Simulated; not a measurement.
## Charge state −2 of O_i (6-fold void) in Li3VO4 (Pmn2_1)

One charge state (−2) of a self-interstitial in Li3VO4 (Pmn2_1), run in a cell of 64 host atoms with 1 O put in.

Program: an electronic-structure code. Level of theory: plane-wave PAW DFT, PBEsol; relaxation and single points of a defect supercell at fixed charge in a uniform background. Results are calculated unless marked as measured.

## Step 1: Starting point

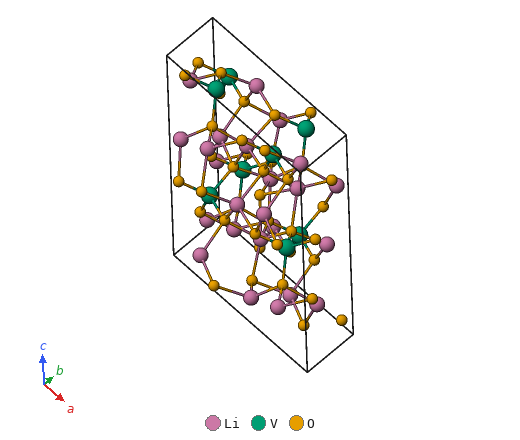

The cell as given, slightly off an axis (lithium pink, vanadium teal, oxygen orange). Bonds to atoms that aren't drawn are left out. Some periodic images of atoms are drawn too.

The cell holds 65 atoms: 24 Li, 8 V and 33 O. Cell: a = 9.648 Å, b = 9.648 Å, c = 9.648 Å, α = 98.7°, β = 111.7°, γ = 118.7°. It derives from Li3VO4 (space group Pmn2_1). Nearest the centre at fractional (0.414, 0.165, 0.249): O65 at 0.00 Å, Li23 at 2.02 Å, O33 at 2.02 Å, O42 at 2.02 Å, Li5 at 2.03 Å, Li9 at 2.03 Å, O57 at 2.29 Å, O37 at 2.37 Å. The cell carries charge −2.

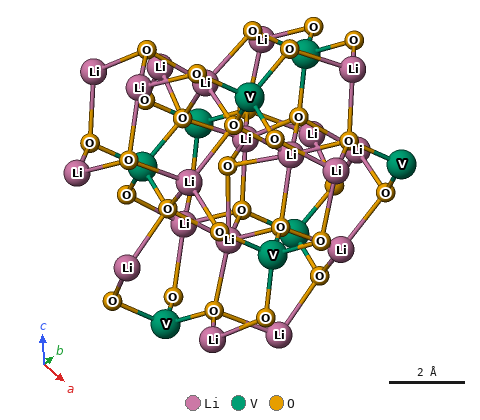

The atoms within 5 Å of the centre.

Screening for the image-charge correction: ε∞ = (3.25, 3.13, 3.33), ε0 = (6.65, 6.29, 7.70), from a response run on this crystal (DFPT, PBEsol) at that run's own cell.

The cell's shortest repeat is 9.6 Å.

## Step 2: Relaxing the atoms, PBEsol

Each atom starts 0.05 Å or so off its site in a random direction: a symmetric start keeps its symmetry, and would miss off-centre moves and Jahn–Teller distortions. Forces are taken at one point at (¼, ¼, ¼). The cell holds 2 electrons more than the neutral one, with a uniform background that keeps it neutral on the whole.

File qm2.relax/input.yaml:

```yaml
crystal:
  lattice:
    - [-6.28601216, 5.41796067, 4.92165736]
    - [6.28601216, -5.41796067, 4.92165736]
    - [6.28601216, 5.41796067, -4.92165736]
  atoms:
    - { symbol: Li, position: [0.33914451, 0.12883353, 0.45779915] }
    - { symbol: Li, position: [0.33914451, 0.62883353, 0.95779915] }
    - { symbol: Li, position: [0.83914451, 0.12883353, 0.95779915] }
    - { symbol: Li, position: [0.83914451, 0.62883353, 0.45779915] }
    - { symbol: Li, position: [0.42103438, 0.38134536, 0.29220085] }
    - { symbol: Li, position: [0.42103438, 0.88134536, 0.79220085] }
    - { symbol: Li, position: [0.92103438, 0.38134536, 0.79220085] }
    - { symbol: Li, position: [0.92103438, 0.88134536, 0.29220085] }
    - { symbol: Li, position: [0.42103438, 0.12883353, 0.03968902] }
    - { symbol: Li, position: [0.42103438, 0.62883353, 0.53968902] }
    - { symbol: Li, position: [0.92103438, 0.12883353, 0.53968902] }
    - { symbol: Li, position: [0.92103438, 0.62883353, 0.03968902] }
    - { symbol: Li, position: [0.33914451, 0.38134536, 0.71031098] }
    - { symbol: Li, position: [0.33914451, 0.88134536, 0.21031098] }
    - { symbol: Li, position: [0.83914451, 0.38134536, 0.21031098] }
    - { symbol: Li, position: [0.83914451, 0.88134536, 0.71031098] }
    - { symbol: Li, position: [0.08861835, 0.25533765, 0.33328069] }
    - { symbol: Li, position: [0.08861835, 0.75533765, 0.83328069] }
    - { symbol: Li, position: [0.58861835, 0.25533765, 0.83328069] }
    - { symbol: Li, position: [0.58861835, 0.75533765, 0.33328069] }
    - { symbol: Li, position: [0.17205696, 0.25533765, 0.91671931] }
    - { symbol: Li, position: [0.17205696, 0.75533765, 0.41671931] }
    - { symbol: Li, position: [0.67205696, 0.25533765, 0.41671931] }
    - { symbol: Li, position: [0.67205696, 0.75533765, 0.91671931] }
    - { symbol: V, position: [0.08546854, 0.00052658, 0.08494196] }
    - { symbol: V, position: [0.08546854, 0.50052658, 0.58494196] }
    - { symbol: V, position: [0.58546854, 0.00052658, 0.58494196] }
    - { symbol: V, position: [0.58546854, 0.50052658, 0.08494196] }
    - { symbol: V, position: [0.16558462, 0.00052658, 0.66505804] }
    - { symbol: V, position: [0.16558462, 0.50052658, 0.16505804] }
    - { symbol: V, position: [0.66558462, 0.00052658, 0.16505804] }
    - { symbol: V, position: [0.66558462, 0.50052658, 0.66505804] }
    - { symbol: O, position: [0.21519257, 0.1676592, 0.27234663] }
    - { symbol: O, position: [0.21519257, 0.6676592, 0.77234663] }
    - { symbol: O, position: [0.71519257, 0.1676592, 0.77234663] }
    - { symbol: O, position: [0.71519257, 0.6676592, 0.27234663] }
    - { symbol: O, position: [0.41314872, 0.32682811, 0.08632061] }
    - { symbol: O, position: [0.41314872, 0.82682811, 0.58632061] }
    - { symbol: O, position: [0.91314872, 0.32682811, 0.58632061] }
    - { symbol: O, position: [0.91314872, 0.82682811, 0.08632061] }
    - { symbol: O, position: [0.21519257, 0.44284594, 0.54753337] }
    - { symbol: O, position: [0.21519257, 0.94284594, 0.04753337] }
    - { symbol: O, position: [0.71519257, 0.44284594, 0.04753337] }
    - { symbol: O, position: [0.71519257, 0.94284594, 0.54753337] }
    - { symbol: O, position: [0.14531257, 0.44284594, 0.97765337] }
    - { symbol: O, position: [0.14531257, 0.94284594, 0.47765337] }
    - { symbol: O, position: [0.64531257, 0.44284594, 0.47765337] }
    - { symbol: O, position: [0.64531257, 0.94284594, 0.97765337] }
    - { symbol: O, position: [0.14531257, 0.1676592, 0.70246663] }
    - { symbol: O, position: [0.14531257, 0.6676592, 0.20246663] }
    - { symbol: O, position: [0.64531257, 0.1676592, 0.20246663] }
    - { symbol: O, position: [0.64531257, 0.6676592, 0.70246663] }
    - { symbol: O, position: [0.37002561, 0.05452162, 0.81550399] }
    - { symbol: O, position: [0.37002561, 0.55452162, 0.31550399] }
    - { symbol: O, position: [0.87002561, 0.05452162, 0.31550399] }
    - { symbol: O, position: [0.87002561, 0.55452162, 0.81550399] }
    - { symbol: O, position: [0.48901763, 0.05452162, 0.43449601] }
    - { symbol: O, position: [0.48901763, 0.55452162, 0.93449601] }
    - { symbol: O, position: [0.98901763, 0.05452162, 0.93449601] }
    - { symbol: O, position: [0.98901763, 0.55452162, 0.43449601] }
    - { symbol: O, position: [0.49050749, 0.32682811, 0.66367939] }
    - { symbol: O, position: [0.49050749, 0.82682811, 0.16367939] }
    - { symbol: O, position: [0.99050749, 0.32682811, 0.16367939] }
    - { symbol: O, position: [0.99050749, 0.82682811, 0.66367939] }
    - { symbol: O, position: [0.414178, 0.165194, 0.248984] }
  host:
    repeats: [1, 1, 1]
    atoms:
      - { symbol: Li, position: [0.33914451, 0.12883353, 0.45779915] }
      - { symbol: Li, position: [0.33914451, 0.62883353, 0.95779915] }
      # ... 62 more atoms of the perfect host
total_charge: -2
basis:
  ecutwfc: 420
  xc_grid: 2
hamiltonian:
  xc: pbesol
kpoints:
  mp_grid: { grid: [1, 1, 1], shift: [0.25, 0.25, 0.25] }
scf:
  occupations: { method: fixed }
  max_iter: 60
output:
  forces: true
  charged_corrections:
    epsilon: [3.25, 3.13, 3.33]
    static_epsilon: [6.65, 6.29, 7.7]
    defect_position: [0.414178, 0.165194, 0.248984]
relax:
  f_tol: 0.02
  max_steps: 80
  random_displacement: { amplitude: 0.05, seed: 4522 }
checkpoint:
  write: "../qm2.relax.run"
  compress: false
  write_wavefunctions: true
  write_every: 100000
```

Launch:

```bash
$ dft run input.yaml --threads 4 --pin off --max-ram 7536MiB --backend cpu --events-out ev --progress --plain --runs-dir out
```

Numbers of over 12 decimals in the logs are rounded to 6 here.

The program printed:

```text
[... repeated set-up lines and file paths are left out, and long positions are rounded to six places ...]
Engine: dft, aarch64-unknown-linux-gnu
Pseudopotentials: kind: paw
Pseudopotential: Li, paw, valence charge 3, recommended cutoff 420 eV (normal), Li.paw
Pseudopotential: V, paw, valence charge 13, recommended cutoff 420 eV (normal), V.paw
Pseudopotential: O, paw, valence charge 6, recommended cutoff 420 eV (normal), O.paw
Functional definition: PBEsol
  exchange = pbesol_x
  correlation = pbesol_c
Crystal: 65 atoms, lattice volume = 670.475 Å³
Basis set: ecut = 420 eV, 13091 PW (Γ), exchange–correlation on 144×144×144 points (8 copies of the dense FFT grid, shifted against one another)
Bands: 253, of which v1, the nominal top of the filled ones, is band 188 counted from 1 (187 counted from 0)
Symmetry: 1 space group operations
k-points: 1
Non-local potential: Li, projectors of the file, l = 0: 3, l = 1: 2, l = 2: 1
Non-local potential: V, projectors of the file, l = 0: 3, l = 1: 2, l = 2: 3, l = 3: 1
Non-local potential: O, projectors of the file, l = 0: 2, l = 1: 2, l = 2: 1
PAW form: soft (Blöchl's): semilocal exchange-correlation on the pseudo side does not see the compensation charge
PAW frozen core: V, regenerated for the run's functional, and the local potential with it (the file was generated under x = pbe(κ = 0.804, μ = 0.219515), c = pbe(β = 0.066725))
PAW frozen core: O, regenerated for the run's functional, and the local potential with it (the file was generated under x = pbe(κ = 0.804, μ = 0.219515), c = pbe(β = 0.066725))
PAW one-centre angular grid: Li, 110 points (default); XC on 64 Gauss nodes
PAW one-centre angular grid: V, 590 points (default); XC on 64 Gauss nodes
PAW one-centre angular grid: O, 110 points (default); XC on 64 Gauss nodes
Initial density: superposition of atomic densities (neutral atoms scaled as one to the charged cell's electrons: chi_scale 0, normalization atom), corrected by the library's trained network
Initial wavefunctions: pseudopotential atomic-orbital guess
Functional: x = pbesol(κ = 0.804, μ = 0.123457), c = pbesol(β = 0.046)
SCF iter   1: F=—  HF=-46516.710583 eV  |F-HF|=—  |Δ(HF+E_count)|=         —  Δρ=4.00e-2  dr2=1.74e1  ethr=1.77e-3  ⟨swp⟩=4.0  Hψ=656  notcnv=0  defer=55
preconditioner: auto → Resta (q_TF=auto, 2.478 Å⁻¹)  ε∞=4.8  [insulator: Δε(μ)=2.434 eV  Ē_g=11.933 eV  n_scr=170 (ndim 8)  ℏωp=23.3 eV  f_vac=0.043  ε∞_Penn≈4.8]
SCF iter   2: F=—  HF=-46519.077706 eV  |F-HF|=—  |Δ(HF+E_count)|=    2.37e0  Δρ=1.29e-1  dr2=2.10e2  ethr=1.77e-3  ⟨swp⟩=2.0  Hψ=374  notcnv=0  defer=54  recentre
SCF iter   3: F=—  HF=-46515.599026 eV  |F-HF|=—  |Δ(HF+E_count)|=    3.48e0  Δρ=3.27e-2  dr2=1.30e1  ethr=1.77e-3  ⟨swp⟩=3.0  Hψ=411  notcnv=0  defer=52
SCF iter   4: F=—  HF=-46514.397884 eV  |F-HF|=—  |Δ(HF+E_count)|=    1.20e0  Δρ=2.13e-2  dr2=6.53e0  ethr=1.77e-3  ⟨swp⟩=2.0  Hψ=280  notcnv=0  defer=51
SCF iter   5: F=—  HF=-46513.601704 eV  |F-HF|=—  |Δ(HF+E_count)|=   7.96e-1  Δρ=1.06e-2  dr2=8.41e-1  ethr=1.74e-3  ⟨swp⟩=2.0  Hψ=267  notcnv=0  defer=62
SCF iter   6: F=—  HF=-46513.993033 eV  |F-HF|=—  |Δ(HF+E_count)|=   3.91e-1  Δρ=2.11e-2  dr2=5.02e0  ethr=2.24e-4  ⟨swp⟩=3.0  Hψ=425  notcnv=0  defer=60  recentre
SCF iter   7: F=—  HF=-46513.547060 eV  |F-HF|=—  |Δ(HF+E_count)|=   4.46e-1  Δρ=7.49e-3  dr2=8.67e-1  ethr=2.24e-4  ⟨swp⟩=2.0  Hψ=417  notcnv=0  defer=59
SCF iter   8: F=—  HF=-46513.518789 eV  |F-HF|=—  |Δ(HF+E_count)|=   2.83e-2  Δρ=7.10e-3  dr2=8.17e-1  ethr=2.24e-4  ⟨swp⟩=2.0  Hψ=200  notcnv=0  defer=61
SCF iter   9: F=—  HF=-46513.468011 eV  |F-HF|=—  |Δ(HF+E_count)|=   5.08e-2  Δρ=2.10e-3  dr2=3.15e-2  ethr=2.17e-4  ⟨swp⟩=2.0  Hψ=201  notcnv=0  defer=61
SCF iter  10: F=—  HF=-46513.465236 eV  |F-HF|=—  |Δ(HF+E_count)|=   2.78e-3  Δρ=1.59e-3  dr2=2.98e-2  ethr=8.38e-6  ⟨swp⟩=2.0  Hψ=419  notcnv=0  defer=63
SCF iter  11: F=—  HF=-46513.463966 eV  |F-HF|=—  |Δ(HF+E_count)|=   1.27e-3  Δρ=9.18e-4  dr2=1.13e-2  ethr=7.92e-6  ⟨swp⟩=2.0  Hψ=294  notcnv=0  defer=63
SCF iter  12: F=—  HF=-46513.463877 eV  |F-HF|=—  |Δ(HF+E_count)|=   8.94e-5  Δρ=9.25e-4  dr2=1.17e-2  ethr=3.00e-6  ⟨swp⟩=2.0  Hψ=199  notcnv=0  defer=62
SCF iter  13: F=—  HF=-46513.463418 eV  |F-HF|=—  |Δ(HF+E_count)|=   4.59e-4  Δρ=2.07e-4  dr2=3.85e-4  ethr=3.00e-6  ⟨swp⟩=2.0  Hψ=199  notcnv=0  defer=60
SCF iter  14: F=—  HF=-46513.463146 eV  |F-HF|=—  |Δ(HF+E_count)|=   2.72e-4  Δρ=1.60e-4  dr2=2.66e-4  ethr=1.02e-7  ⟨swp⟩=2.0  Hψ=293  notcnv=0  defer=59
SCF iter  15: F=—  HF=-46513.463147 eV  |F-HF|=—  |Δ(HF+E_count)|=   5.02e-7  Δρ=1.27e-4  dr2=1.71e-4  ethr=7.06e-8  ⟨swp⟩=1.0  Hψ=253  notcnv=0  defer=59
SCF iter  16: F=—  HF=-46513.463142 eV  |F-HF|=—  |Δ(HF+E_count)|=   4.78e-6  Δρ=5.38e-5  dr2=2.72e-5  ethr=4.56e-8  ⟨swp⟩=2.0  Hψ=197  notcnv=0  defer=59
SCF iter  17: F=-46513.463141 eV  HF=-46513.463141 eV  |F-HF|=4.86e-7  |Δ(HF+E_count)|=   5.82e-7  Δρ=2.18e-5  dr2=2.65e-6  ethr=2.66e-9  ⟨swp⟩=2.0  Hψ=599  notcnv=0
SCF 1 converged in 17 iterations: F = -46513.463141 eV  dr2 = 2.65e-6
  greatest PAW one-centre occupation: 1.000 electrons in one spin orbital (limit 2), on the Li atom at site 8 (counted from 0), in its partial waves of l = 0
relax step   1: F+E_penalty+E_count = -46513.46314096 eV  Δ(F+E_penalty+E_count) = +0.000e0 eV  max|allowed force component| = 3.939e0 eV/Å  Δτ_max = 0.0000 Å  (17 SCF iters, dr2 threshold 1.00e-5 eV, accepted)
[... the SCF cycles and remarks between the steps are left out from here to the last step ...]
relax step   2: F+E_penalty+E_count = -46516.37795384 eV  Δ(F+E_penalty+E_count) = -2.915e0 eV  max|allowed force component| = 2.434e0 eV/Å  Δτ_max = 0.1863 Å  (12 SCF iters, dr2 threshold 1.00e-4 eV, accepted)
relax step   3: F+E_penalty+E_count = -46518.00320066 eV  Δ(F+E_penalty+E_count) = -1.625e0 eV  max|allowed force component| = 1.376e0 eV/Å  Δτ_max = 0.1907 Å  (9 SCF iters, dr2 threshold 1.00e-4 eV, accepted)
relax step   4: F+E_penalty+E_count = -46518.63235181 eV  Δ(F+E_penalty+E_count) = -6.292e-1 eV  max|allowed force component| = 1.098e0 eV/Å  Δτ_max = 0.1977 Å  (8 SCF iters, dr2 threshold 1.00e-4 eV, accepted)
relax step   5: F+E_penalty+E_count = -46518.91391239 eV  Δ(F+E_penalty+E_count) = -2.816e-1 eV  max|allowed force component| = 5.346e-1 eV/Å  Δτ_max = 0.1914 Å  (8 SCF iters, dr2 threshold 1.00e-4 eV, accepted)
relax step   6: F+E_penalty+E_count = -46518.98638131 eV  Δ(F+E_penalty+E_count) = -7.247e-2 eV  max|allowed force component| = 3.725e-1 eV/Å  Δτ_max = 0.1698 Å  (8 SCF iters, dr2 threshold 6.78e-5 eV, accepted)
relax step   7: F+E_penalty+E_count = -46519.04045958 eV  Δ(F+E_penalty+E_count) = -5.408e-2 eV  max|allowed force component| = 2.370e-1 eV/Å  Δτ_max = 0.0885 Å  (8 SCF iters, dr2 threshold 3.29e-5 eV, accepted)
relax step   8: F+E_penalty+E_count = -46519.05895081 eV  Δ(F+E_penalty+E_count) = -1.849e-2 eV  max|allowed force component| = 1.015e-1 eV/Å  Δτ_max = 0.0563 Å  (6 SCF iters, dr2 threshold 2.27e-5 eV, accepted)
relax step   9: F+E_penalty+E_count = -46519.06699388 eV  Δ(F+E_penalty+E_count) = -8.043e-3 eV  max|allowed force component| = 6.844e-2 eV/Å  Δτ_max = 0.0254 Å  (8 SCF iters, dr2 threshold 1.89e-6 eV, accepted)
relax step  10: F+E_penalty+E_count = -46519.06743755 eV  Δ(F+E_penalty+E_count) = -4.437e-4 eV  max|allowed force component| = 1.395e-2 eV/Å  Δτ_max = 0.0055 Å  (7 SCF iters, dr2 threshold 8.60e-7 eV, accepted)
iter 1 solved again at ethr=5.96e-11 eV; its pass at ethr=3.10e-3 eV (dr2=2.24e-7 eV) is discarded
SCF iter   1: F=—  HF=-46519.067434 eV  |F-HF|=—  |Δ(HF+E_count)|=         —  Δρ=5.68e-6  dr2=2.23e-7  ethr=5.96e-11  ⟨swp⟩=1.0  Hψ=578  notcnv=0  defer=50
SCF iter   2: F=—  HF=-46519.067438 eV  |F-HF|=—  |Δ(HF+E_count)|=   3.26e-6  Δρ=5.68e-6  dr2=2.50e-7  ethr=5.92e-11  ⟨swp⟩=2.0  Hψ=384  notcnv=0  defer=50
SCF iter   3: F=-46519.067438 eV  HF=-46519.067438 eV  |F-HF|=4.53e-9  |Δ(HF+E_count)|=   1.90e-8  Δρ=2.06e-6  dr2=3.25e-8  ethr=2.66e-11  ⟨swp⟩=1.0  Hψ=641  notcnv=0
SCF 11 converged in 3 iterations: F = -46519.067438 eV  dr2 = 3.25e-8
relax step  11: F+E_penalty+E_count = -46519.06743768 eV  Δ(F+E_penalty+E_count) = -1.273e-7 eV  max|allowed force component| = 1.391e-2 eV/Å  Δτ_max = 0.0000 Å  (3 SCF iters, accepted)
NSCF: frozen V_eff on 1 k-points
the band table was solved once a step of the walk had ended and its energy, with any forces and stress, was formed, with the checks that follow a solve (1041 applications of the Hamiltonian). They found nothing against the state; [...]
SCF converged after 3 iterations
Free energy (F): -46519.067438 eV
Harris-Foulkes:  -46519.067438 eV  (|F-HF|=4.53e-9)
Internal energy: -46519.067438 eV  (E = F + TS)
E sigma→0 (E₀):  -46519.067438 eV
Fermi energy:    5.225205 eV
--- Per-component energies (eV) ---
  E_band       = -4879.675636
  E_kinetic    = 9040.533464
  E_local      = -29317.156999  (includes V_loc(G=0)·N_el)
  E_nonlocal   = 413.908395
  E_hartree    = 11381.996021
  E_xc         = -3724.877478
  E_vxc        = -4773.233596  (∫ρ·V_xc dr)
  E_paw        = -14171.547981  (= ΣΔE_a)
  E_vpaw       = -3007.804722  (= ΣTr[D̂ρ^β])
  E_aug_tail   = 0.083713  (compensation charges beyond the density's cutoff)
  E_ewald      = -20144.368507
  E_core_change = 2.361934  (= ΣΔE_core)
  E_smearing   = -0.000000  (= −TS)
  E_closure    = 0.000000  (closes the sum)
  E_deformation_potential = -30.332987  (in the stress; not in F)
  Σ components = -46519.067438   (vs F -46519.067438, Δ=0.00e0)
--- Forces (eV/Å), atoms counted from 1 ---
  atom   1  Li     0.00371698     0.00087761     0.00180857
  atom   2  Li     0.00077346    -0.00045804     0.00005501
  [... 2 atoms left out ...]
  atom   5  Li     0.00078607     0.00535807     0.00240486
  [... 3 atoms left out ...]
  atom   9  Li    -0.00141794     0.00540790     0.00204379
  [... 4 atoms left out ...]
  atom  14  Li    -0.00390998     0.00181722     0.00147162
  [... 8 atoms left out ...]
  atom  23  Li     0.00026353    -0.00770729     0.00111702
  [... 9 atoms left out ...]
  atom  33  O     -0.00226968     0.00533778     0.00141462
  [... 3 atoms left out ...]
  atom  37  O     -0.00007861     0.00086927    -0.00436072
  [... 4 atoms left out ...]
  atom  42  O      0.00120385     0.00383628     0.00124858
  [... 14 atoms left out ...]
  atom  57  O     -0.00023780     0.00902400    -0.00700083
  [... 7 atoms left out ...]
  atom  65  O      0.00109703    -0.00809999    -0.00431941
  max |Σ_I F_I| component: 1.96e-5 eV/Å
--- Charged-cell corrections in eV (Makov–Payne, q = -2.000 e, ε = [6.650, 6.290, 7.700]) ---
  F (periodic)     = -46519.067438  (uncorrected; the corrections below are reported, never added to it)
  E_corr1          = +1.382556  (monopole, q²α_M/2ε̄L, of the cell on which ε is isotropic)
  F Makov-Payne    = -46517.684881  (F + E_corr1; no measured alignment; for a localised charge, not one spread in a band: unchecked)
  no potential alignment in this run, which stands beside a crystal: run the host's input off dft write-host-input, and read the two finished runs by dft place-levels (neither reads a slab, a wire or a sheet, whose cell leaves a vacuum)
--- Band table (eV) ---
  k-point 0: bands = ["-59.7924", "-59.7361", "-59.7356", "-59.6721", [... 245 left out ...] "13.8470", "13.9102", "14.0329", "14.0959"]
--- Relaxed structure (11 steps of the walk, 11 accepted, 0 SCFs on fresh bases) ---
  F+E_penalty+E_count = -46519.06743768 eV   max|allowed force component| = 1.391e-2 eV/Å
  atoms:
    - { symbol: Li, position: [0.334349, 0.129680, 0.431487] }
    - { symbol: Li, position: [0.340635, 0.632970, 0.959128] }
    [... 2 atoms left out ...]
    - { symbol: Li, position: [0.400325, 0.345474, 0.281783] }
    [... 3 atoms left out ...]
    - { symbol: Li, position: [0.400393, 0.118828, 0.055061] }
    [... 4 atoms left out ...]
    - { symbol: Li, position: [0.334334, 0.903045, 0.204812] }
    [... 8 atoms left out ...]
    - { symbol: Li, position: [0.616804, 0.233639, 0.383334] }
    [... 9 atoms left out ...]
    - { symbol: O, position: [0.148867, 0.147232, 0.277306] }
    [... 3 atoms left out ...]
    - { symbol: O, position: [0.423720, 0.342960, 0.080979] }
    [... 4 atoms left out ...]
    - { symbol: O, position: [0.148803, 0.871681, 0.001826] }
    [... 14 atoms left out ...]
    - { symbol: O, position: [0.506827, 0.048980, 0.458029] }
    [... 7 atoms left out ...]
    - { symbol: O, position: [0.362254, 0.125701, 0.236700] }
```

Wall time 77 s (4 threads of Arm Neoverse V2, shared host); peak memory 1.3 GiB.

[end of part 1 of 2]

[Logs are printed without paths, hosts, clocks, repeated set-up lines and the standing remarks that a program may print on its own settings, such as how far it seeks lower states.]

[Hosts, paths, dates, database ids (printed as entryN), source tags and the programs' standing remarks are cut or masked in the printed files.]

[A defect's name tells the site on which it was built; relaxed atoms can leave that site.]

[For some hosts the program warned that the k-mesh of the response run may be too coarse for force constants and the static dielectric constant; such warnings are not shown here.]
